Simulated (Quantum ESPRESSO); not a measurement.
# SrCl2 (Fm-3m): how dense a q mesh, part 2 of 3

Aim: what coarser q meshes make of the phonon bands of SrCl2 (Fm-3m).

Quantum ESPRESSO 7.5; DFT LDA, scalar-relativistic, plane waves, GBRV ultrasoft pseudopotentials.

So far. Step 2 (A probe with smearing): A gap of 4.9 eV opens on this mesh, so the crystal is taken as an insulator; the start stands at -2.9 GPa. Step 4 (Ground state): The cell stands at -0.005 GPa, close enough for phonons. The relaxed cell has a = 6.799 Å (conventional setting).

## (5) Linear response on the mesh

Linear response treats each wavevector in the unit cell, with no supercell; the 2×2×2 mesh fixes the range of the force constants to be had.

File ph.in:

```
phonons
&inputph
   prefix = 'x'
   outdir = './tmp'
   fildyn = 'x.dyn'
   tr2_ph = 1.0d-18
   epsil = .true.
   ldisp = .true.
   nq1 = 2
   nq2 = 2
   nq3 = 2
/
```

Command:

```
OMP_NUM_THREADS=1 mpirun -n 4 ph.x -nk 4 -in ph.in > ph.out
```

Numbers of over 12 decimals in the logs are rounded to 6 here.

Log:

```text
[banners, grids, parts of the stress and lines that vanish by symmetry left out]
[banner, memory and clock lines left out]
Program PHONON v.7.5

[...]
Exchange-correlation= PZ
                           (   1   1   0   0   0   0   0)
[...]
(   3 q-points):
[...]
kinetic-energy cut-off    =      40.0000  Ry
     charge density cut-off    =     240.0000  Ry
     convergence threshold     =      1.0E-18
[...]
Exchange-correlation= PZ
                           (   1   1   0   0   0   0   0)
[...]
q = (   0.0000000   0.0000000   0.0000000 )
     49 Sym.Ops. (with q -> -q+G )
     G cutoff = 1003.5350  (  33319 G-vectors)     FFT grid: ( 45, 45, 45)
     G cutoff =  669.0233  (  18149 G-vectors)  smooth grid: ( 40, 40, 40)
     number of k points=    16
[...]
Mode symmetry, O_h (m-3m)  point group:
[...]
Dielectric constant
[...]
End of electric fields calculation
          Dielectric constant in cartesian axis
          (       3.133421333      -0.000000000       0.000000000 )
          (      -0.000000000       3.133421333       0.000000000 )
          (      -0.000000000       0.000000000       3.133421333 )
          Effective charges (d Force / dE) in cartesian axis without acoustic sum rule applied (asr)
           atom    1  Sr    Mean Z*:        2.48720
      Ex  (        2.48720       -0.00000        0.00000 )
      Ey  (       -0.00000        2.48720       -0.00000 )
      Ez  (        0.00000       -0.00000        2.48720 )
           atom    2  Cl    Mean Z*:       -1.24493
      Ex  (       -1.24493        0.00000       -0.00000 )
      Ey  (        0.00000       -1.24493       -0.00000 )
      Ez  (        0.00000        0.00000       -1.24493 )
           atom    3  Cl    Mean Z*:       -1.24493
      Ex  (       -1.24493       -0.00000       -0.00000 )
      Ey  (       -0.00000       -1.24493        0.00000 )
      Ez  (       -0.00000        0.00000       -1.24493 )
          Effective charges Sum: Mean:       -0.00266
[...]
Effective charges (d Force / dE) in cartesian axis with asr applied:
           atom    1  Sr    Mean Z*:        2.48808
[...]
atom    2  Cl    Mean Z*:       -1.24404
[...]
atom    3  Cl    Mean Z*:       -1.24404
[...]
Representation #   1 modes #   1   2   3
[...]
End of self-consistent calculation
     Convergence has been achieved
     Representation #   2 modes #   4   5   6
[...]
End of self-consistent calculation
     Convergence has been achieved
     Representation #   3 modes #   7   8   9
[...]
End of self-consistent calculation
     Convergence has been achieved
[...]
Dielectric constant in cartesian axis
          (       3.133421333      -0.000000000       0.000000000 )
          (      -0.000000000       3.133421333       0.000000000 )
          (      -0.000000000       0.000000000       3.133421333 )
          Effective charges (d Force / dE) in cartesian axis without acoustic sum rule applied (asr)
           atom    1  Sr    Mean Z*:        2.48720
      Ex  (        2.48720       -0.00000        0.00000 )
      Ey  (       -0.00000        2.48720       -0.00000 )
      Ez  (        0.00000       -0.00000        2.48720 )
           atom    2  Cl    Mean Z*:       -1.24493
      Ex  (       -1.24493        0.00000       -0.00000 )
      Ey  (        0.00000       -1.24493       -0.00000 )
      Ez  (        0.00000        0.00000       -1.24493 )
           atom    3  Cl    Mean Z*:       -1.24493
      Ex  (       -1.24493       -0.00000       -0.00000 )
      Ey  (       -0.00000       -1.24493        0.00000 )
      Ez  (       -0.00000        0.00000       -1.24493 )
          Effective charges Sum: Mean:       -0.00266
[...]
Effective charges (d Force / dE) in cartesian axis with asr applied:
           atom    1  Sr    Mean Z*:        2.48808
[...]
atom    2  Cl    Mean Z*:       -1.24404
[...]
atom    3  Cl    Mean Z*:       -1.24404
[...]
Effective charges (d P / du) in cartesian axis
[...]
q = (    0.000000000   0.000000000   0.000000000 )
[...]
freq (    1) =      -0.168868 [THz] =      -5.632826 [cm-1]
     freq (    2) =      -0.168868 [THz] =      -5.632826 [cm-1]
     freq (    3) =      -0.168868 [THz] =      -5.632826 [cm-1]
     freq (    4) =       4.659707 [THz] =     155.431108 [cm-1]
     freq (    5) =       4.659707 [THz] =     155.431108 [cm-1]
     freq (    6) =       4.659707 [THz] =     155.431108 [cm-1]
     freq (    7) =       5.743023 [THz] =     191.566640 [cm-1]
     freq (    8) =       5.743023 [THz] =     191.566640 [cm-1]
     freq (    9) =       5.743023 [THz] =     191.566640 [cm-1]
[...]
Mode symmetry, O_h (m-3m)  point group:
     freq (   1-   3) =         -5.6  [cm-1]   --> T_1u G_15  G_4- I
     freq (   4-   6) =        155.4  [cm-1]   --> T_1u G_15  G_4- I
     freq (   7-   9) =        191.6  [cm-1]   --> T_2g G_25' G_5+ R
[...]
Mode symmetry, D_3d (-3m)  point group:
[...]
Representation #   1 mode #   1
[...]
End of self-consistent calculation
     Convergence has been achieved
     Representation #   2 modes #   2   3
[...]
Convergence has been achieved
     Representation #   3 mode #   4
[...]
Convergence has been achieved
     Representation #   4 mode #   5
[...]
Convergence has been achieved
     Representation #   5 modes #   6   7
[...]
Convergence has been achieved
     Representation #   6 modes #   8   9
[...]
Convergence has been achieved
[...]
q = (    0.500000000  -0.500000000   0.500000000 )
[...]
freq (    1) =       2.066522 [THz] =      68.931740 [cm-1]
     freq (    2) =       2.066522 [THz] =      68.931740 [cm-1]
     freq (    3) =       4.201335 [THz] =     140.141447 [cm-1]
     freq (    4) =       5.047787 [THz] =     168.376055 [cm-1]
     freq (    5) =       5.047787 [THz] =     168.376055 [cm-1]
[...]
Mode symmetry, D_3d (-3m)  point group:
     freq (   1-   2) =         68.9  [cm-1]   --> E_u  L_3'
     freq (   3-   3) =        140.1  [cm-1]   --> A_2u L_2'
     freq (   4-   5) =        168.4  [cm-1]   --> E_g  L_3
     freq (   6-   6) =        172.6  [cm-1]   --> A_2u L_2'
     freq (   7-   8) =        173.1  [cm-1]   --> E_u  L_3'
     freq (   9-   9) =        185.7  [cm-1]   --> A_1g L_1
[...]
Mode symmetry, D_4h(4/mmm) point group:
[...]
Representation #   1 mode #   1
[...]
Convergence has been achieved
     Representation #   2 modes #   2   3
[...]
Convergence has been achieved
     Representation #   3 mode #   4
[...]
Convergence has been achieved
     Representation #   4 mode #   5
[...]
Convergence has been achieved
     Representation #   5 modes #   6   7
[...]
End of self-consistent calculation
     Convergence has been achieved
     Representation #   6 modes #   8   9
[...]
End of self-consistent calculation
     Convergence has been achieved
[...]
q = (    0.000000000  -1.000000000   0.000000000 )
[...]
freq (    2) =       2.521463 [THz] =      84.106937 [cm-1]
     freq (    3) =       2.701674 [THz] =      90.118145 [cm-1]
     freq (    4) =       3.479103 [THz] =     116.050398 [cm-1]
     freq (    5) =       3.479103 [THz] =     116.050398 [cm-1]
     freq (    6) =       4.755918 [THz] =     158.640336 [cm-1]
     freq (    7) =       6.020962 [THz] =     200.837689 [cm-1]
     freq (    8) =       6.020962 [THz] =     200.837689 [cm-1]
     freq (    9) =       6.500087 [THz] =     216.819562 [cm-1]
[...]
Mode symmetry, D_4h(4/mmm) point group:
     freq (   1-   2) =         84.1  [cm-1]   --> E_u  X_5' M_5'
     freq (   3-   3) =         90.1  [cm-1]   --> B_1u X_2' M_2'
     freq (   4-   5) =        116.1  [cm-1]   --> E_g  X_5  M_5
     freq (   6-   6) =        158.6  [cm-1]   --> A_2u X_4' M_4'
     freq (   7-   8) =        200.8  [cm-1]   --> E_u  X_5' M_5'
     freq (   9-   9) =        216.8  [cm-1]   --> A_1g X_1  M_1
```

Run time: 6.5 min. Hardware: 4 MPI ranks of Arm Neoverse V2, shared host; 26 min of CPU time.

This step gave:

- miss of the charge sum rule: 0.002660 e
- largest acoustic frequency at the zone centre before the sum rule: -5.63 cm⁻¹
- highest optical zone-centre mode (no LO-TO term): 191.6 cm⁻¹
- lowest optical zone-centre mode: 155.4 cm⁻¹
- mean high-frequency dielectric constant: 3.133
- largest Born charge in size (third of the trace): 2.487 e
- lowest mode on the q mesh (acoustic ones at the zone centre apart): 68.93 cm⁻¹

Frequencies (cm⁻¹) at each irreducible wavevector; negative means imaginary. Frequencies by wavevector:

| q (fractions) | star | mode 1 | mode 2 | mode 3 | mode 4 | mode 5 | mode 6 | mode 7 | mode 8 | mode 9 |
| --- | --- | --- | --- | --- | --- | --- | --- | --- | --- | --- |
| 0 0 0 | 1 | -5.63 | -5.63 | -5.63 | 155.4 | 155.4 | 155.4 | 191.6 | 191.6 | 191.6 |
| 0 0 -0.5 | 4 | 68.93 | 68.93 | 140.1 | 168.4 | 168.4 | 172.6 | 173.1 | 173.1 | 185.7 |
| 0 -0.5 -0.5 | 3 | 84.11 | 84.11 | 90.12 | 116 | 116 | 158.6 | 200.8 | 200.8 | 216.8 |

Born charge (rows field, columns displacement), before the sum rule (e), principal values of the symmetric part by kind of site:

| atom | atoms with these values | low | middle | high | mean |
| --- | --- | --- | --- | --- | --- |
| Sr1 | 1 | 2.49 | 2.49 | 2.49 | 2.49 |
| Cl2 | 2 | -1.24 | -1.24 | -1.24 | -1.24 |

In full for Cl2:

```
-1.24  0.00  0.00
 0.00 -1.24  0.00
 0.00  0.00 -1.24
```

High-frequency dielectric tensor:

```
3.13 0.00 0.00
0.00 3.13 0.00
0.00 0.00 3.13
```

The acoustic modes at Γ come out as far as 5.6 cm⁻¹ from zero, where they should vanish, a small numerical error; the Born charges miss their sum rule by 0.0027 e, which is good.

## (6) Fourier transform to real space

The dynamical matrices of the mesh are Fourier-transformed to force constants in real space, after the long-range dipole part is taken out.

File q2r.in:

```
&input
   fildyn = 'x.dyn'
   zasr = 'simple'
   flfrc = 'x.fc'
/
```

Command:

```
q2r.x < q2r.in > q2r.out
```

Log:

```text
[banners, grids, parts of the stress and lines that vanish by symmetry left out]
[banner, memory and clock lines left out]
Program Q2R v.7.5

  reading grid info from file x.dyn0

  reading force constants from file x.dyn1
 macroscopic fields = T
   3.13342  -0.00000  -0.00000
  -0.00000   3.13342   0.00000
[...]
na=            1
[...]
na=            2
[...]
na=            3
[...]
-0.00000  -1.24493   0.00000
  -0.00000   0.00000  -1.24493
  alpha Ewald:    4.181396
  nqs=            1
 q=   0.00000000  0.00000000  0.00000000
  reading force constants from file x.dyn2
  alpha Ewald:    4.181396
  nqs=            4
 q=   0.50000000 -0.50000000  0.50000000
[...]
reading force constants from file x.dyn3
  alpha Ewald:    4.181396
  nqs=            3
[...]
q=  -1.00000000  0.00000000  0.00000000
 q=   0.00000000  0.00000000  1.00000000

      q-space grid ok, #points =    8

      fft-check success (sum of imaginary terms < 10^-12)
```

It took 0.46 s on 1 thread.

## (7) Interpolated phonon bands

From the force constants any wavevector is cheap; points of the mesh come back as solved, but for the sum rule and, in polar crystals, the LO-TO term at Γ; the rest is interpolation.

File matdyn.in:

```
&input
   asr = 'simple'
   flfrc = 'x.fc'
   flfrq = 'x.freq'
   flvec = 'x.modes'
   q_in_band_form = .true.
   q_in_cryst_coord = .true.
/
8
  0.0000000   0.0000000   0.0000000  12  ! GAMMA
  0.0000000   0.5000000   0.5000000  12  ! X
  0.0000000   0.6250000   0.3750000   1  ! U
 -0.3750000   0.3750000   0.0000000  12  ! K
  0.0000000   0.0000000   0.0000000  12  ! GAMMA
  0.0000000   0.5000000   0.0000000  12  ! L
 -0.2500000   0.5000000   0.2500000  12  ! W
  0.0000000   0.5000000   0.5000000   1  ! X
```

Command:

```
matdyn.x -in matdyn.in > matdyn.out
```

Log:

```text
[banner, memory and clock lines left out]
Program MATDYN v.7.5

 mass for atomic type   1 not given; uses mass from file x.fc
 mass for atomic type   2 not given; uses mass from file x.fc
```

It took 0.53 s on 1 thread.

Read from the output:

| Quantity | Value |
| --- | --- |
| lowest frequency on the path | 0 cm⁻¹ |

Matdyn.x, sum rule simple. Phonon branches along the path, in cm⁻¹:

| point | branch 1 | branch 2 | branch 3 | branch 4 | branch 5 | branch 6 | branch 7 | branch 8 | branch 9 |
| --- | --- | --- | --- | --- | --- | --- | --- | --- | --- |
| Γ | 0 | 0 | 0 | 156 | 156 | 192 | 192 | 192 | 236 |
| X | 84 | 84 | 90 | 116 | 116 | 159 | 201 | 201 | 217 |
| U | 83 | 100 | 109 | 122 | 129 | 151 | 194 | 195 | 212 |
| jump to K | 83 | 100 | 109 | 122 | 129 | 151 | 194 | 195 | 212 |
| Γ | 0 | 0 | 0 | 156 | 156 | 192 | 192 | 192 | 236 |
| L | 69 | 69 | 140 | 168 | 168 | 173 | 173 | 173 | 186 |
| W | 92 | 106 | 107 | 119 | 119 | 170 | 170 | 206 | 210 |
| X | 84 | 84 | 90 | 116 | 116 | 159 | 201 | 201 | 217 |

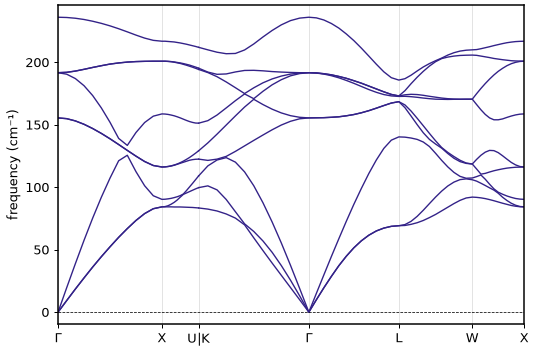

Phonon branches along the path.

All branches are real along the path.

## (8) Density of states

Sums over the zone need many more wavevectors than were solved, so the interpolation is sampled on a dense mesh.

File matdyn.in:

```
&input
   asr = 'simple'
   flfrc = 'x.fc'
   dos = .true.
   fldos = 'x.dos'
   nk1 = 11
   nk2 = 11
   nk3 = 11
   deltaE = 0.3
/
```

Command:

```
matdyn.x -in matdyn.in > matdyn.out
```

Log:

```text
[banner, memory and clock lines left out]
Program MATDYN v.7.5

 mass for atomic type   1 not given; uses mass from file x.fc
 mass for atomic type   2 not given; uses mass from file x.fc
```

The job ended after 5.4 s (1 thread).

Read from the output:

| Property | Result |
| --- | --- |
| share of modes beyond 3i cm⁻¹ on the dense interpolated mesh | 0 |
| zero-point energy per atom | 26.75 meV |
| heat capacity at 300 K | 23.88 J/(mol atoms K) |
| vibrational entropy at 300 K | 36.52 J/(mol atoms K) |

The phonon density of states has structure finer than the step of the table below, so its rows give means over 10 cm⁻¹, whole bins alone (the curve runs from 0 to 236 cm⁻¹). Peaks (cm⁻¹: height): total 82.5: 0.0665, 129.0: 0.0857, 153.0: 0.0719, 199.5: 0.114, 207.0: 0.0644; Cl 100.5: 0.0236, 159.0: 0.0481, 199.5: 0.105, 207.0: 0.0583; Sr 82.5: 0.0529, 129.0: 0.0400, 153.0: 0.0265, 199.5: 0.00891.

Tetrahedra. Phonon density of states against wavenumber; means over each step; values in 1/cm⁻¹/cell:

| wavenumber (cm⁻¹) | total | Cl | Sr |
| --- | --- | --- | --- |
| 10 | 1.5e-4 | 6.2e-5 | 8.2e-5 |
| 20 | 0.00117 | 5.0e-4 | 6.7e-4 |
| 30 | 0.00324 | 0.00134 | 0.00190 |
| 40 | 0.00708 | 0.00277 | 0.00430 |
| 50 | 0.0126 | 0.00454 | 0.00803 |
| 60 | 0.0228 | 0.00735 | 0.0155 |
| 70 | 0.0475 | 0.0127 | 0.0348 |
| 80 | 0.0616 | 0.0136 | 0.0480 |
| 90 | 0.0359 | 0.0113 | 0.0247 |
| 100 | 0.0302 | 0.0179 | 0.0123 |
| 110 | 0.0240 | 0.0150 | 0.00902 |
| 120 | 0.0628 | 0.0390 | 0.0237 |
| 130 | 0.0790 | 0.0438 | 0.0352 |
| 140 | 0.0527 | 0.0375 | 0.0152 |
| 150 | 0.0617 | 0.0422 | 0.0194 |
| 160 | 0.0589 | 0.0463 | 0.0126 |
| 170 | 0.0324 | 0.0283 | 0.00414 |
| 180 | 0.0552 | 0.0495 | 0.00571 |
| 190 | 0.0789 | 0.0741 | 0.00483 |
| 200 | 0.0886 | 0.0820 | 0.00660 |
| 210 | 0.0535 | 0.0479 | 0.00558 |
| 220 | 0.0227 | 0.0177 | 0.00502 |
| 230 | 0.00685 | 0.00422 | 0.00263 |

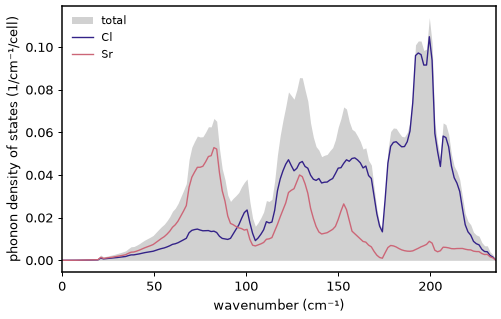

Phonon density of states against wavenumber.

Harmonic thermodynamic functions per atom, summed over the density of states scaled to three modes an atom; melting is ignored. Thermodynamic functions:

| T (K) | F_vib (meV/atom) | S (J/mol-atom/K) | C_V (J/mol-atom/K) |
| --- | --- | --- | --- |
| 0 | 26.75 | 0 | 0 |
| 50 | 26.18 | 3.852 | 8.293 |
| 100 | 21.86 | 12.87 | 17.48 |
| 200 | 0.63 | 27.06 | 22.65 |
| 300 | -32.61 | 36.52 | 23.88 |
| 400 | -74.22 | 43.46 | 24.34 |
| 500 | -122.2 | 48.92 | 24.55 |
| 600 | -175.3 | 53.41 | 24.67 |
| 700 | -232.7 | 57.22 | 24.74 |
| 800 | -293.7 | 60.52 | 24.79 |
| 900 | -358 | 63.44 | 24.82 |
| 1000 | -425.1 | 66.06 | 24.84 |

At 300 K the heat capacity has reached 96 % of the Dulong-Petit value.

## (9) Modes with the sum rule

A rigid shift of the crystal must cost nothing, but grids and finite bases break this; the acoustic sum rule is imposed before the matrix is diagonalised again. With Born charges the intensities follow, and the static dielectric tensor.

File dynmat.in:

```
&input
   fildyn = 'x.dyn1'
   asr = 'simple'
   fileig = 'dynmat.eig'
   lperm = .true.
/
```

Command:

```
dynmat.x -in dynmat.in > dynmat.out
```

Log:

```text
[banner, memory and clock lines left out]
Program DYNMAT v.7.5

     Reading Dynamical Matrix from file x.dyn1
     ...Force constants read
     ...epsilon and Z* read
     A direction for q was not specified:TO-LO splitting will be absent

     Polarizability (A^3 units)
     multiply by 0.584406 for Clausius-Mossotti correction
        13.339258   -0.000000   -0.000000
        -0.000000   13.339258    0.000000
         0.000000    0.000000   13.339258

     IR activities are in (D/A)^2/amu units

# mode   [cm-1]    [THz]      IR
    1     -0.00   -0.0000    0.0000
    2      0.00    0.0000    0.0000
    3      0.00    0.0000    0.0000
    4    155.53    4.6628    3.6445
    5    155.53    4.6628    3.6445
    6    155.53    4.6628    3.6445
    7    191.65    5.7456    0.0000
    8    191.65    5.7456    0.0000
    9    191.65    5.7456    0.0000

Electronic dielectric permittivity tensor (relative, adimensional)
         3.133421   -0.000000   -0.000000
        -0.000000    3.133421    0.000000
         0.000000    0.000000    3.133421

 ... with zone-center polar mode contributions
         7.222918   -0.000000   -0.000000
        -0.000000    7.222918   -0.000000
        -0.000000   -0.000000    7.222918

[end of the log left out, with the tail of the file of modes that dynmat.x writes under the same name]
```

The job ended after 0.45 s (1 thread).

Read from the output:

```yaml
highest_optical_zone_centre_mode_no_lo_to_term: 191.7 cm⁻¹
lowest_optical_zone_centre_mode: 155.5 cm⁻¹
mean_static_dielectric_constant: 7.223
```

Unit eigenvectors of the mass-weighted matrix after the sum rule; no LO-TO term. Modes at Γ, with each element's share of the kinetic energy:

| mode | frequency (cm⁻¹) | symmetry | Sr % | Cl % |
| --- | --- | --- | --- | --- |
| 1 | 0.0 | acoustic | 55 | 45 |
| 2 | 0.0 | acoustic | 55 | 45 |
| 3 | 0.0 | acoustic | 55 | 45 |
| 4 | 155.5 | T1u | 45 | 55 |
| 5 | 155.5 | T1u | 45 | 55 |
| 6 | 155.5 | T1u | 45 | 55 |
| 7 | 191.6 | T2g | 0 | 100 |
| 8 | 191.6 | T2g | 0 | 100 |
| 9 | 191.6 | T2g | 0 | 100 |

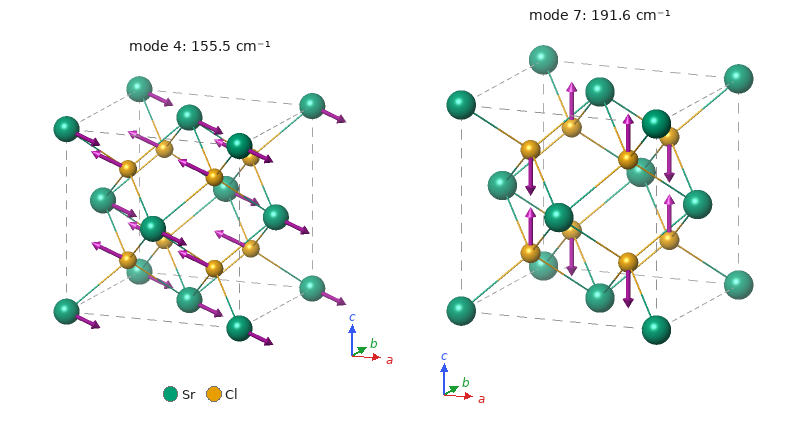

Displacement patterns of modes 4 and 7 at Γ; arrows are exaggerated. Some periodic images of atoms are drawn too.

Degenerate modes summed, no LO-TO term. Infrared lines, with heights relative to the strongest:

| position (cm⁻¹) | lines merged | label | IR intensity, relative |
| --- | --- | --- | --- |
| 156 | 3 | T1u | 100 |
| 192 | 3 | T2g | 0.0 |

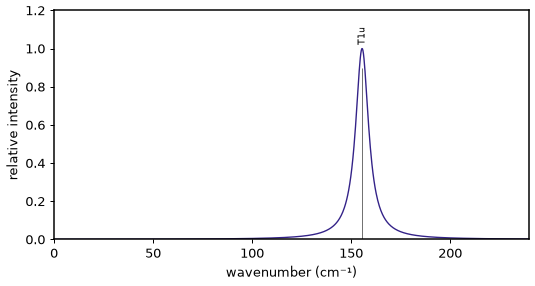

The infrared spectrum, broadened with Lorentzians of width 8 cm⁻¹; bars mark the lines.

Static dielectric tensor (ions relaxed, fixed cell):

```
7.22 0.00 0.00
0.00 7.22 0.00
0.00 0.00 7.22
```

The rule moves no optical mode by more than 0.2 cm⁻¹.

## (10) Modes along a direction of q (1 0 0)

A longitudinal polar mode sets up a macroscopic field that stiffens it; the term hangs on the direction from which q goes to zero.

File dynmat.in:

```
&input
   fildyn = 'x.dyn1'
   asr = 'simple'
   fileig = 'dynmat.eig'
   q(1) = 1.0
   q(2) = 0.0
   q(3) = 0.0
/
```

Command:

```
dynmat.x -in dynmat.in > dynmat.out
```

Log:

```text
[banner, memory and clock lines left out]
Program DYNMAT v.7.5

     Reading Dynamical Matrix from file x.dyn1
     ...Force constants read
     ...epsilon and Z* read

     Polarizability (A^3 units)
     multiply by 0.584406 for Clausius-Mossotti correction
        13.339258   -0.000000   -0.000000
        -0.000000   13.339258    0.000000
         0.000000    0.000000   13.339258

     IR activities are in (D/A)^2/amu units

# mode   [cm-1]    [THz]      IR
    1     -0.00   -0.0000    0.0000
    2      0.00    0.0000    0.0000
    3      0.00    0.0000    0.0000
    4    155.53    4.6628    3.6445
    5    155.53    4.6628    3.6445
    6    191.65    5.7456    0.0000
    7    191.65    5.7456    0.0000
    8    191.65    5.7456    0.0000
    9    236.14    7.0794    3.6445

[end of the log left out, with the tail of the file of modes that dynmat.x writes under the same name]
```

Run time: 0.45 s. Hardware: 1 thread.

Numbers from this step:

```yaml
highest_mode_moved_by_the_lo_to_term: 236.1 cm⁻¹
```

Zone-centre frequencies as printed; negative means imaginary. Modes:

| mode | frequency (cm⁻¹) |
| --- | --- |
| 1 | 0 |
| 2 | 0 |
| 3 | 0 |
| 4 | 155.5 |
| 5 | 155.5 |
| 6 | 191.7 |
| 7 | 191.7 |
| 8 | 191.7 |
| 9 | 236.1 |

The field moves one mode, from 156 to 236 cm⁻¹; the others stay.

[end of part 2 of 3]

[Host names and launcher messages were left out of these logs when they were recorded.]

[Logs are printed without paths, hosts, clocks, repeated set-up lines and the standing remarks that a program may print on its own settings, such as how far it seeks lower states.]

[Hosts, paths, dates, database ids (printed as entryN), source tags and the programs' standing remarks are cut or masked in the printed files.]
